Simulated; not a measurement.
# Which axis? Three views of LaTiO₃

LaTiO₃, tetragonal, space group I4/mcm (No. 140), with a = 5.479 Å and c = 7.948 Å. The picture shows the structure after relaxing cell and atoms with PBEsol.

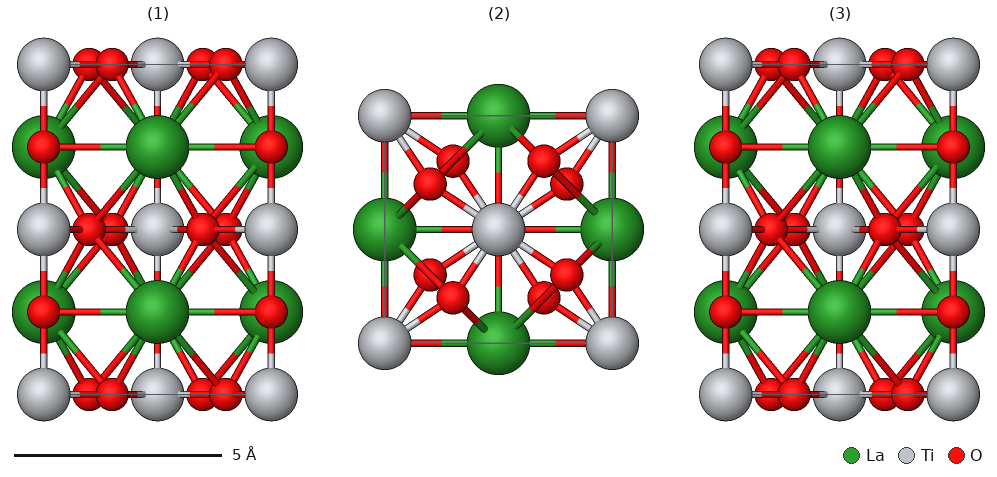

**Which panel looks down c?** Panel (2). Down c the outline of a tetragonal cell is a square, 5.48 Å on a side. The other two show rectangles of 5.48 by 7.95 Å.

Atoms that lie behind one another merge in such a view: the 45 balls drawn show at 27 places down a, 27 places down b and 17 places down c.

Cost of the run (cell relaxation, PBEsol, LaTiO3, 10 atoms, k-mesh 10×10×10, cutoff 420 eV): 50 s of wall time on 4 threads of Intel Xeon 6975P-C (Granite Rapids), shared host.
